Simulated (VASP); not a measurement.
# How the atoms of FeGe vibrate

FeGe, hexagonal, space group P6/mmm (No. 191); a = 5.213 Å and c = 4.321 Å. The arrows show how the atoms move in three of the vibrations at the zone centre; half a period later all arrows turn round. Modes computed with PBE+U in VASP, at the computed lattice constants.

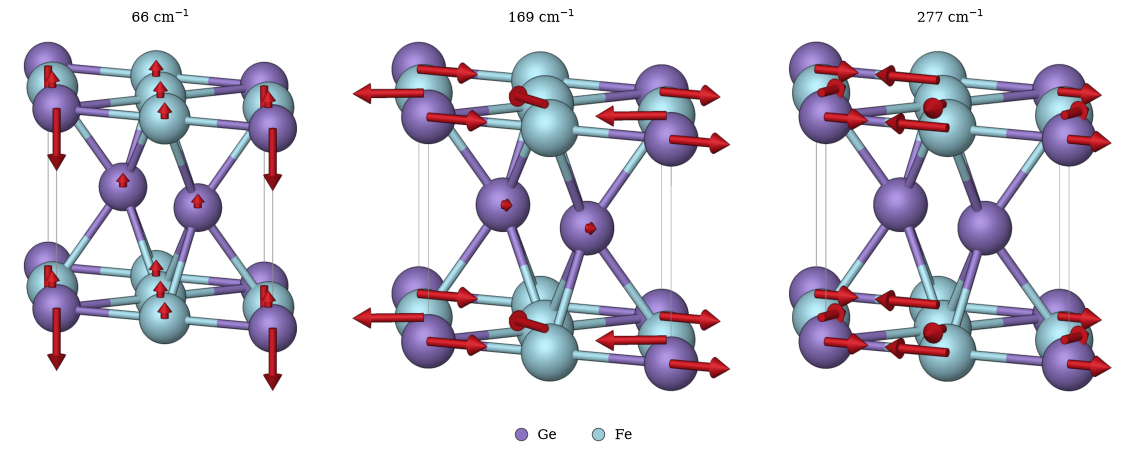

The mode at 66 cm⁻¹: Ge has 87 % of the kinetic energy. The mode at 169 cm⁻¹ is twofold, so the motion can also point elsewhere; in it Fe has 62 % of the kinetic energy. The mode at 277 cm⁻¹ is twofold, so the motion can also point elsewhere; in it Fe has 75 % of the kinetic energy.

The run is spin-polarised.

Cost of the run (VASP, finite displacements, PBE+U, spin-polarised, FeGe, 6 atoms, k-mesh 8×8×10, cutoff 450 eV): 18 min of wall time on 4 MPI ranks of Intel Xeon 6975P-C (Granite Rapids), shared host.
